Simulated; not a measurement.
# Preparing Al2O3 (R-3c) as a host crystal

Aim: the runs on the perfect crystal Al2O3 (R-3c) that a defect calculation needs first.

Calculated with an electronic-structure code; plane-wave PAW DFT, PBEsol; relaxation of the host's cell and atoms, in the first sound run; inputs show where later runs differ.

## Step 1: The starting structure

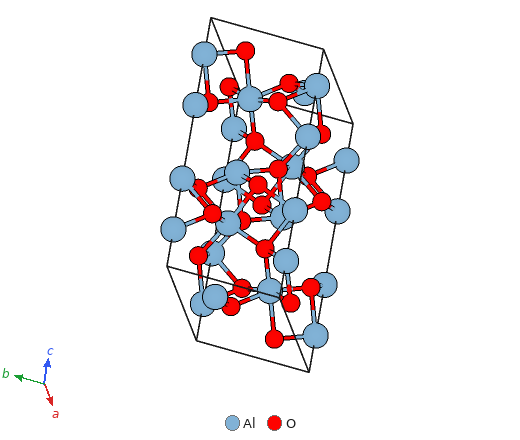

Start, viewed from a free direction; aluminium light blue, oxygen red. This picture shows the conventional cell, with its axes. Some periodic images of atoms are drawn too.

## Step 2: Host cell relaxation

Cell and atoms are relaxed together, until forces and stress fall under their thresholds.

Contents of cell/input.yaml:

```yaml
crystal:
  lattice:
    - [2.4025136, 1.3870919, 4.3720844]
    - [-2.4025136, 1.3870919, 4.3720844]
    - [0.0, -2.7741838, 4.3720844]
  atoms:
    - { symbol: Al, position: [0.647904, 0.647904, 0.647904] }
    - { symbol: Al, position: [0.852096, 0.852096, 0.852096] }
    - { symbol: Al, position: [0.147904, 0.147904, 0.147904] }
    - { symbol: Al, position: [0.352096, 0.352096, 0.352096] }
    - { symbol: O, position: [0.4438545, 0.0561455, 0.75] }
    - { symbol: O, position: [0.9438545, 0.25, 0.5561455] }
    - { symbol: O, position: [0.0561455, 0.75, 0.4438545] }
    - { symbol: O, position: [0.75, 0.4438545, 0.0561455] }
    - { symbol: O, position: [0.25, 0.5561455, 0.9438545] }
    - { symbol: O, position: [0.5561455, 0.9438545, 0.25] }
basis:
  ecutwfc: 420
  xc_grid: 2
hamiltonian:
  xc: pbesol
kpoints:
  mp_grid: { grid: [7, 7, 7] }
scf:
  occupations: { method: fixed }
  max_iter: 100
relax:
  f_tol: 0.005
  max_steps: 60
  cell: {}
output:
  forces: true
  stress: true
checkpoint:
  write: "../cell.run"
  compress: false
  write_wavefunctions: false
  write_every: 100000
```

Started as:

```console
$ dft run input.yaml --threads 8 --pin off --max-ram 22609MiB --backend cpu --events-out ev --progress --plain --runs-dir out
```

Numbers of over 12 decimals in the logs are rounded to 6 here.

What it wrote:

```text
[... repeated set-up lines and file paths are left out, and long positions are rounded to six places ...]
Engine: dft, aarch64-unknown-linux-gnu
Pseudopotentials: kind: paw
Pseudopotential: Al, paw, valence charge 3, recommended cutoff 420 eV (normal), Al.paw
Pseudopotential: O, paw, valence charge 6, recommended cutoff 420 eV (normal), O.paw
Functional definition: PBEsol
  exchange = pbesol_x
  correlation = pbesol_c
Crystal: 10 atoms, lattice volume = 87.420 Å³
Basis set: ecut = 420 eV, 1707 PW (Γ), exchange–correlation on 72×72×72 points (8 copies of the dense FFT grid, shifted against one another)
Bands: 34, of which v1, the nominal top of the filled ones, is band 24 counted from 1 (23 counted from 0)
Symmetry: 12 space group operations
Space group: R-3c (ITA 167), of the structure as read, at distance tolerance 4.4e-5 Å
k-points: 44 of 343
Non-local potential: Al, projectors of the file, l = 0: 2, l = 1: 2, l = 2: 1
Non-local potential: O, projectors of the file, l = 0: 2, l = 1: 2, l = 2: 1
PAW form: soft (Blöchl's): semilocal exchange-correlation on the pseudo side does not see the compensation charge
PAW frozen core: Al, regenerated for the run's functional, and the local potential with it (the file was generated under x = pbe(κ = 0.804, μ = 0.219515), c = pbe(β = 0.066725))
PAW frozen core: O, regenerated for the run's functional, and the local potential with it (the file was generated under x = pbe(κ = 0.804, μ = 0.219515), c = pbe(β = 0.066725))
PAW one-centre angular grid: Al, 110 points (default); XC on 64 Gauss nodes
PAW one-centre angular grid: O, 110 points (default); XC on 64 Gauss nodes
Initial density: superposition of atomic densities (neutral atoms: chi_scale 0, normalization atom), corrected by the library's trained network
Initial wavefunctions: pseudopotential atomic-orbital guess
Functional: x = pbesol(κ = 0.804, μ = 0.123457), c = pbesol(β = 0.046)
SCF iter   1: F=—  HF=-5478.871218 eV  |F-HF|=—  |Δ(HF+E_count)|=         —  Δρ=1.60e-2  dr2=1.70e-1  ethr=1.77e-3  ⟨swp⟩=5.2  Hψ=5970  notcnv=0  defer=326
preconditioner: auto → Resta (q_TF=auto, 2.469 Å⁻¹)  ε∞=3.6  [insulator: Δε(μ)=5.664 eV  Ē_g=17.047 eV  n_scr=20 (ndim 8)  ℏωp=27.5 eV  f_vac=0.000  ε∞_Penn≈3.6]
SCF iter   2: F=—  HF=-5478.820081 eV  |F-HF|=—  |Δ(HF+E_count)|=   5.11e-2  Δρ=2.05e-3  dr2=1.57e-3  ethr=3.55e-4  ⟨swp⟩=2.6  Hψ=2769  notcnv=0  defer=350
SCF iter   3: F=—  HF=-5478.820249 eV  |F-HF|=—  |Δ(HF+E_count)|=   1.68e-4  Δρ=1.10e-3  dr2=5.56e-4  ethr=3.26e-6  ⟨swp⟩=2.0  Hψ=1737  notcnv=0  defer=308
automatic band count: iteration 3 solves 33 bands in place of 34: the levels show a gap, and the empty bands left out lie too high to hold charge; the band table lists the bands solved (type scf.n_extra_bands for more)
SCF iter   4: F=—  HF=-5478.820319 eV  |F-HF|=—  |Δ(HF+E_count)|=   7.02e-5  Δρ=8.12e-5  dr2=5.01e-6  ethr=1.16e-6  ⟨swp⟩=2.4  Hψ=2173  notcnv=0  defer=300
SCF iter   5: F=—  HF=-5478.820331 eV  |F-HF|=—  |Δ(HF+E_count)|=   1.19e-5  Δρ=1.75e-5  dr2=2.14e-7  ethr=1.04e-8  ⟨swp⟩=2.6  Hψ=2454  notcnv=0  defer=200
SCF iter   6: F=-5478.820331 eV  HF=-5478.820331 eV  |F-HF|=4.58e-9  |Δ(HF+E_count)|=   5.94e-8  Δρ=2.92e-6  dr2=9.98e-9  ethr=2.08e-10  ⟨swp⟩=4.0  Hψ=4531  notcnv=0
SCF 1 converged in 6 iterations: F = -5478.820331 eV  dr2 = 9.98e-9
  greatest PAW one-centre occupation: 0.857 electrons in one spin orbital (limit 2), on the O atom at site 9 (counted from 0), in its partial waves of l = 0
relax step   1: F+E_penalty+E_count = -5478.82033109 eV  Δ(F+E_penalty+E_count) = +0.000e0 eV  max|allowed force component| = 4.971e-2 eV/Å  Δτ_max = 0.0000 Å  P = -4.850 GPa  Ω = 87.420 Å³  (6 SCF iters, dr2 threshold 1.00e-7 eV, accepted)
[... the SCF cycles and remarks between the steps are left out from here to the last step ...]
relax step   2: F+E_penalty+E_count = -5478.84382496 eV  Δ(F+E_penalty+E_count) = -2.349e-2 eV  max|allowed force component| = 2.821e-2 eV/Å  Δτ_max = 0.0021 Å  P = -2.660 GPa  Ω = 86.618 Å³  energy of the carried Pulay correction = +4.597e-3 eV  (5 SCF iters, dr2 threshold 1.00e-6 eV, accepted)
relax step   3: F+E_penalty+E_count = -5478.85709568 eV  Δ(F+E_penalty+E_count) = -1.327e-2 eV  max|allowed force component| = 3.007e-2 eV/Å  Δτ_max = 0.0006 Å  P = +0.049 GPa  Ω = 85.677 Å³  energy of the carried Pulay correction = +1.005e-2 eV  (5 SCF iters, dr2 threshold 1.00e-6 eV, accepted)
relax step   4: F+E_penalty+E_count = -5478.85714019 eV  Δ(F+E_penalty+E_count) = -4.451e-5 eV  max|allowed force component| = 1.533e-2 eV/Å  Δτ_max = 0.0008 Å  P = +0.008 GPa  Ω = 85.686 Å³  energy of the carried Pulay correction = +9.997e-3 eV  (4 SCF iters, dr2 threshold 5.65e-8 eV, accepted)
relax step   5: F+E_penalty+E_count = -5478.85713552 eV  Δ(F+E_penalty+E_count) = +4.671e-6 eV  max|allowed force component| = 4.932e-3 eV/Å  Δτ_max = 0.0007 Å  P = -0.009 GPa  Ω = 85.692 Å³  energy of the carried Pulay correction = +9.965e-3 eV  (4 SCF iters, dr2 threshold 1.47e-8 eV, accepted)
relax step   6: F+E_penalty+E_count = -5478.84826372 eV  Δ(F+E_penalty+E_count) = +8.872e-3 eV  max|allowed force component| = 4.627e-3 eV/Å  Δτ_max = 0.0000 Å  P = -0.205 GPa  Ω = 85.692 Å³  stress off target by 2.09e-1 GPa  SCF on the basis re-selected at this cell (its energy is not comparable with the rows above)  (5 SCF iters)
relax step   7: F+E_penalty+E_count = -5478.84871385 eV  Δ(F+E_penalty+E_count) = -4.501e-4 eV  max|allowed force component| = 2.287e-5 eV/Å  Δτ_max = 0.0003 Å  P = -0.004 GPa  Ω = 85.622 Å³  energy of the carried Pulay correction = +4.012e-4 eV  (4 SCF iters, dr2 threshold 1.09e-7 eV, accepted)
iter 1 solved again at ethr=1.91e-8 eV; its pass at ethr=3.10e-3 eV (dr2=9.16e-6 eV) is discarded
SCF iter   1: F=—  HF=-5478.848232 eV  |F-HF|=—  |Δ(HF+E_count)|=         —  Δρ=1.11e-5  dr2=2.52e-8  ethr=1.91e-8  ⟨swp⟩=3.0  Hψ=9935  notcnv=0  defer=347
SCF iter   2: F=—  HF=-5478.848243 eV  |F-HF|=—  |Δ(HF+E_count)|=   1.03e-5  Δρ=5.10e-6  dr2=7.93e-9  ethr=5.25e-11  ⟨swp⟩=2.0  Hψ=2354  notcnv=0  defer=334
SCF iter   3: F=—  HF=-5478.848243 eV  |F-HF|=—  |Δ(HF+E_count)|=   4.40e-9  Δρ=1.99e-6  dr2=1.46e-9  ethr=1.65e-11  ⟨swp⟩=2.1  Hψ=2149  notcnv=0  defer=334
SCF iter   4: F=—  HF=-5478.848243 eV  |F-HF|=—  |Δ(HF+E_count)|=  8.91e-10  Δρ=3.33e-7  dr2=1.00e-10  ethr=3.04e-12  ⟨swp⟩=3.0  Hψ=2517  notcnv=0  defer=334
SCF iter   5: F=-5478.848243 eV  HF=-5478.848243 eV  |F-HF|=3.64e-12  |Δ(HF+E_count)|=  3.82e-11  Δρ=7.31e-8  dr2=3.20e-12  ethr=1.00e-12  ⟨swp⟩=4.0  Hψ=4574  notcnv=0
SCF 8 converged in 5 iterations: F = -5478.848243 eV  dr2 = 3.20e-12
relax step   8: F+E_penalty+E_count = -5478.84824275 eV  Δ(F+E_penalty+E_count) = +4.711e-4 eV  max|allowed force component| = 4.126e-5 eV/Å  Δτ_max = 0.0000 Å  P = -0.009 GPa  Ω = 85.622 Å³  stress off target by 9.19e-3 GPa  SCF on the basis re-selected at this cell (its energy is not comparable with the rows above)  (5 SCF iters)
basis re-selected at this cell: Δ(F+E_penalty+E_count) = +4.711e-4 eV, ΔP = -0.005 GPa vs the last step (what re-selecting the basis moved, of the pressure what is left beyond the Pulay correction that the steps carried, after the strain that the cell walked [...]
SCF converged after 5 iterations
Free energy (F): -5478.848243 eV
Harris-Foulkes:  -5478.848243 eV  (|F-HF|=3.64e-12)
Internal energy: -5478.848243 eV  (E = F + TS)
E sigma→0 (E₀):  -5478.848243 eV
Fermi energy:    7.540257 eV
--- Per-component energies (eV) ---
  E_band       = 58.003500
  E_kinetic    = 1178.143740
  E_local      = -1978.782719  (includes V_loc(G=0)·N_el)
  E_nonlocal   = 326.503290
  E_hartree    = 728.900893
  E_xc         = -605.825314
  E_vxc        = -692.594705  (∫ρ·V_xc dr)
  E_paw        = -2736.808600  (= ΣΔE_a)
  E_vpaw       = -233.082956  (= ΣTr[D̂ρ^β])
  E_aug_tail   = 0.015146  (compensation charges beyond the density's cutoff)
  E_ewald      = -2391.282962
  E_core_change = 0.288284  (= ΣΔE_core)
  E_smearing   = -0.000000  (= −TS)
  E_closure    = 0.000000  (closes the sum)
  Σ components = -5478.848243   (vs F -5478.848243, Δ=0.00e0)
--- Forces (eV/Å), atoms counted from 1 ---
  atom   1  Al     0.00000000     0.00000000     0.00000657
  atom   2  Al    -0.00000000    -0.00000000    -0.00000657
  atom   3  Al     0.00000000     0.00000000     0.00000657
  atom   4  Al     0.00000000    -0.00000000    -0.00000657
  atom   5  O     -0.00004126    -0.00000000     0.00000000
  atom   6  O     -0.00002063    -0.00003573     0.00000000
  atom   7  O      0.00002063     0.00003573     0.00000000
  atom   8  O      0.00002063    -0.00003573     0.00000000
  atom   9  O     -0.00002063     0.00003573    -0.00000000
  atom  10  O      0.00004126     0.00000000     0.00000000
  max |Σ_I F_I| component: 1.79e-17 eV/Å
--- Stress (GPa, compression-positive) ---
       -0.009185      -0.000000      -0.000000
       -0.000000      -0.009185       0.000000
       -0.000000      -0.000000      -0.007187
  P = ⅓ Tr σ = -0.0085 GPa (-0.085 kbar)
--- Relaxed structure (6 steps of the walk, 6 accepted, 2 SCFs on fresh bases) ---
  F+E_penalty+E_count = -5478.84824275 eV   max|allowed force component| = 4.126e-5 eV/Å   (the final SCF, on the basis selected at the relaxed cell)
  cell:  # Å, volume = 85.6225 Å³
    - [2.386934, 1.378097, 4.338269]
    - [-2.386934, 1.378097, 4.338269]
    - [0, -2.756194, 4.338269]
  atoms:
    - { symbol: Al, position: [0.647921, 0.647921, 0.647921] }
    - { symbol: Al, position: [0.852079, 0.852079, 0.852079] }
    - { symbol: Al, position: [0.147921, 0.147921, 0.147921] }
    - { symbol: Al, position: [0.352079, 0.352079, 0.352079] }
    - { symbol: O, position: [0.444140, 0.055860, 0.75] }
    - { symbol: O, position: [0.944140, 0.250000, 0.555860] }
    - { symbol: O, position: [0.055860, 0.750000, 0.444140] }
    - { symbol: O, position: [0.75, 0.444140, 0.055860] }
    - { symbol: O, position: [0.250000, 0.555860, 0.944140] }
    - { symbol: O, position: [0.555860, 0.944140, 0.250000] }
```

It took 22 s on 8 threads of Arm Neoverse V2, shared host; peak memory 0.51 GiB; 45 s of CPU time.

Step by step:

```
step  energy less that of the first step (eV)  largest force component (eV/Å)  pressure (GPa)  volume (Å³)
   1                                   0.0000                          0.0497           -4.85        87.42
   2                                  -0.0235                          0.0282           -2.66        86.62
   3                                  -0.0368                          0.0301            0.05        85.68
   4                                  -0.0368                          0.0153            0.01        85.69
   5                                  -0.0368                          0.0049           -0.01        85.69
   6                                  -0.0279                          0.0046           -0.20        85.69
   7                                  -0.0284                          0.0000            0.00        85.62
  8*                                  -0.0279                          0.0000           -0.01        85.62
```

Relaxation steps marked * repeat the geometry before them on a plane-wave basis chosen anew for their cell, so energy and pressure can jump there. The log counts 2 steps on a newly chosen plane-wave basis, not all of them marked here; energy and pressure can jump at such steps.

The run keeps the 12 symmetry operations that it works with, so distortions that break them were not tested.

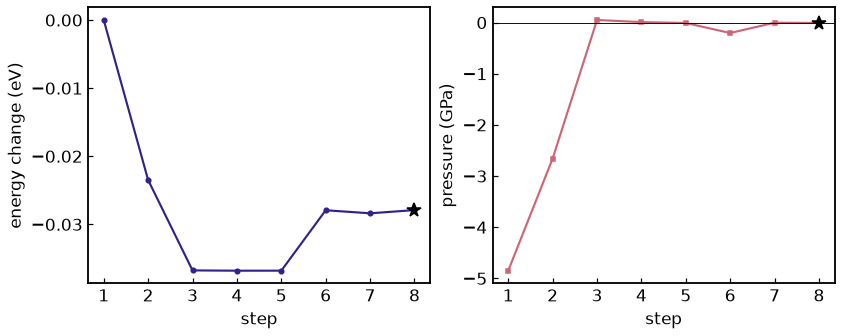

Energy and pressure along the relaxation. Stars mark steps on a basis chosen anew.

```
conventional cell, symmetrised  before   after  change
                         a (Å)   4.805   4.774  -0.6 %
                         b (Å)   4.805   4.774  -0.6 %
                         c (Å)  13.116  13.015  -0.8 %
              volume (Å³/atom)    8.74    8.56  -2.1 %
```

This step gave:

```
pressure : -0.008519 GPa
```

The relaxation ends with a largest force component of 4.1e-5 eV/Å and a pressure of -0.01 GPa.

## Step 3: Dielectric tensors of the host

The response to a uniform electric field gives the electronic dielectric tensor.

This step: plane-wave PAW DFPT, PBEsol; dielectric tensors, Born charges and zone-centre modes of the host.

Contents of eps/input.yaml:

```yaml
crystal:
  lattice:
    - [2.3869337137, 1.3780968221, 4.3382690299]
    - [-2.3869337137, 1.3780968221, 4.3382690299]
    - [0.0, -2.7561936443, 4.3382690299]
  atoms:
    - { symbol: Al, position: [0.6479208861, 0.6479208861, 0.6479208861] }
    - { symbol: Al, position: [0.8520791139, 0.8520791139, 0.8520791139] }
    - { symbol: Al, position: [0.1479208861, 0.1479208861, 0.1479208861] }
    - { symbol: Al, position: [0.3520791139, 0.3520791139, 0.3520791139] }
    - { symbol: O, position: [0.4441402346, 0.0558597654, 0.75] }
    - { symbol: O, position: [0.9441402346, 0.25, 0.5558597654] }
    - { symbol: O, position: [0.0558597654, 0.75, 0.4441402346] }
    - { symbol: O, position: [0.75, 0.4441402346, 0.0558597654] }
    - { symbol: O, position: [0.25, 0.5558597654, 0.9441402346] }
    - { symbol: O, position: [0.5558597654, 0.9441402346, 0.25] }
basis:
  ecutwfc: 420
hamiltonian:
  xc: pbesol
kpoints:
  mp_grid: { grid: [6, 6, 6] }
scf:
  occupations: { method: fixed }
  max_iter: 100
phonons:
  method: dfpt
  dielectric: true
  rigid_motions: translations
```

What it wrote:

```text
[...]
Crystal: 10 atoms, lattice volume = 85.622 Å³
Basis set: ecut = 420 eV, 1653 PW (Γ), exchange–correlation on 72×72×72 points (8 copies of the dense FFT grid, shifted against one another)
Bands: 34, of which v1, the nominal top of the filled ones, is band 24 counted from 1 (23 counted from 0)
Symmetry: 12 space group operations
k-points: 112 of 216 (irreducible under 1 space group operation, time reversal used)
[...]
SCF iter   1: F=—  HF=-5478.899070 eV  |F-HF|=—  |Δ(HF+E_count)|=         —  Δρ=1.61e-2  dr2=1.68e-1  ethr=1.77e-3  ⟨swp⟩=5.1  Hψ=15355  notcnv=0  defer=827
[...]
SCF iter   8: F=-5478.848116 eV  HF=-5478.848116 eV  |F-HF|=9.09e-13  |Δ(HF+E_count)|=  1.20e-10  Δρ=1.02e-7  dr2=7.19e-12  ethr=1.00e-12  ⟨swp⟩=15.5  Hψ=26430  notcnv=0
SCF 1 converged in 8 iterations: F = -5478.848116 eV  dr2 = 7.19e-12
[...]
NSCF: frozen V_eff on 6 k-points
DFPT response loops at Γ: preconditioner auto → none (the input reference at scf.mixing.eps_inf says where Resta's filter doesn't serve); β = 0.50; Broyden in place of MSR1
SCF converged after 8 iterations
Free energy (F): -5478.848116 eV
[...]
Internal energy: -5478.848116 eV  (E = F + TS)
E sigma→0 (E₀):  -5478.848116 eV
Fermi energy:    7.540257 eV
[...]
--- Band table (eV; the first three rows and the last of 112) ---
[...]
[... further k-points left out ...]
--- Phonons (Γ-DFPT): 5 representative perturbations + reference, on 112 of 216 k-points (Σ response iterations 18) ---
  k mesh reduced under 1 symmetry operation, with k and −k counted as one. Each operation leaves every solved perturbation unchanged. A smaller set is not considered because the run solves the response to a homogeneous field
  ASR residual: 4.403e-5 → 0.000e0 eV/Å²; symmetrization residual: 3.577e-5 eV/Å²
  ASR residual per site (eV/Å²): 1.95e-5 1.95e-5 1.95e-5 1.95e-5 4.40e-5 4.40e-5 4.40e-5 4.40e-5 4.40e-5 4.40e-5
  Γ frequencies (cm⁻¹): 0.00 0.00 0.00 297.49 363.68 363.68 376.61 376.61 383.42 405.35 420.41 420.41 424.97 424.97 433.50 433.50 514.15 556.37 556.37 561.85 561.85 567.45 589.11 613.94 613.94 624.27 673.96 729.12 729.12 730.73
  ε∞ (high-frequency dielectric tensor):
        3.295622     0.000000    -0.000000
       -0.000000     3.295622     0.000000
        0.000000     0.000000     3.257177
  ε⁰ (static dielectric tensor: ions relaxed, cell fixed):
        9.716992     0.000000    -0.000000
        0.000000     9.716992    -0.000000
       -0.000000    -0.000000    11.805429
  ε⁰ − ε∞ (ionic part):
        6.421370     0.000000    -0.000000
        0.000000     6.421370    -0.000000
       -0.000000    -0.000000     8.548252
  softest optical mode at Γ: 297.49 cm⁻¹; the repairs (sum rule, projections) moved no ω² at Γ by more than (4.40 cm⁻¹)²
  Born effective charges Z* (e; rows j = field, columns β = displacement):
    site 0:
         2.98076   -0.03049   -0.00000
         0.03049    2.98076    0.00000
         0.00000    0.00000    2.94701
    site 1:
         2.98076    0.03049    0.00000
        -0.03049    2.98076    0.00000
        -0.00000    0.00000    2.94701
    site 2:
         2.98076    0.03049    0.00000
        -0.03049    2.98076    0.00000
        -0.00000    0.00000    2.94701
    site 3:
         2.98076   -0.03049   -0.00000
         0.03049    2.98076    0.00000
         0.00000    0.00000    2.94701
    site 4:
        -2.08820   -0.00000    0.00000
        -0.00000   -1.88614    0.27217
        -0.00000    0.36582   -1.96467
    site 5:
        -1.93666   -0.08749    0.23570
        -0.08749   -2.03769   -0.13608
         0.31681   -0.18291   -1.96467
    site 6:
        -1.93666   -0.08749    0.23570
        -0.08749   -2.03769   -0.13608
         0.31681   -0.18291   -1.96467
    site 7:
        -1.93666    0.08749   -0.23570
         0.08749   -2.03769   -0.13608
        -0.31681   -0.18291   -1.96467
    site 8:
        -1.93666    0.08749   -0.23570
         0.08749   -2.03769   -0.13608
        -0.31681   -0.18291   -1.96467
    site 9:
        -2.08820   -0.00000    0.00000
        -0.00000   -1.88614    0.27217
         0.00000    0.36582   -1.96467
  Z* charge neutrality: 6.913e-5 e pre-enforcement
  k-mesh period / interband length: 28.6 Å / 1.27 Å = 22.49 at k = (0.0000, 0.0000, 0.0000), direct gap 6.030 eV — 14 or more, which is no proof of convergence
  optical modes at Γ without the LO–TO term, one row a degenerate level:
      ω (cm⁻¹)  modes    IR ((D/Å)²/amu)
        297.49      1             0.0000
[...]
optical modes at Γ + LO–TO along q̂ = [1.0000, 0.0000, 0.0000]:
      ω (cm⁻¹)  modes    IR ((D/Å)²/amu)
[...]
optical modes at Γ + LO–TO along q̂ = [0.0000, 1.0000, 0.0000]:
      ω (cm⁻¹)  modes    IR ((D/Å)²/amu)
[...]
optical modes at Γ + LO–TO along q̂ = [0.0000, 0.0000, 1.0000]:
      ω (cm⁻¹)  modes    IR ((D/Å)²/amu)
[...]
433.50      2             0.0000
        487.07      1             2.0577
        514.15      1             0.0000
        556.37      2            81.2406
        561.85      2             0.0000
        589.11      1             0.0000
        613.94      2             7.1723
        624.27      1             0.0000
        673.96      1             0.0000
        729.12      2             0.0000
        730.73      1             0.0000
        850.41      1            62.2010
```

Elapsed: 83 s, on 8 threads; peak memory 1.5 GiB; 6.1 min of CPU time.

Reading the cycles: dr2 is the Hartree energy of the density residual (eV), the measure of convergence; HF is the Harris–Foulkes estimate of the energy, which meets the free energy F at convergence.

Electronic dielectric tensor:

```
3.30 0.00 0.00
0.00 3.30 0.00
0.00 0.00 3.26
```

Static dielectric tensor:

```
 9.72  0.00  0.00
 0.00  9.72  0.00
 0.00  0.00 11.81
```

The principal values of the electronic dielectric tensor are 3.26, 3.30 and 3.30. The principal values of the static dielectric tensor are 9.72, 9.72 and 11.81.

(Continued in part 2 of 3.)

[Logs are printed without paths, hosts, clocks, repeated set-up lines and the standing remarks that a program may print on its own settings, such as how far it seeks lower states.]

[Hosts, paths, dates, database ids (printed as entryN), source tags and the programs' standing remarks are cut or masked in the printed files.]

[Runs of the host that timed out are not shown.]

[For some hosts the program warned that the k-mesh of the response run may be too coarse for force constants and the static dielectric constant; such warnings are not always shown.]
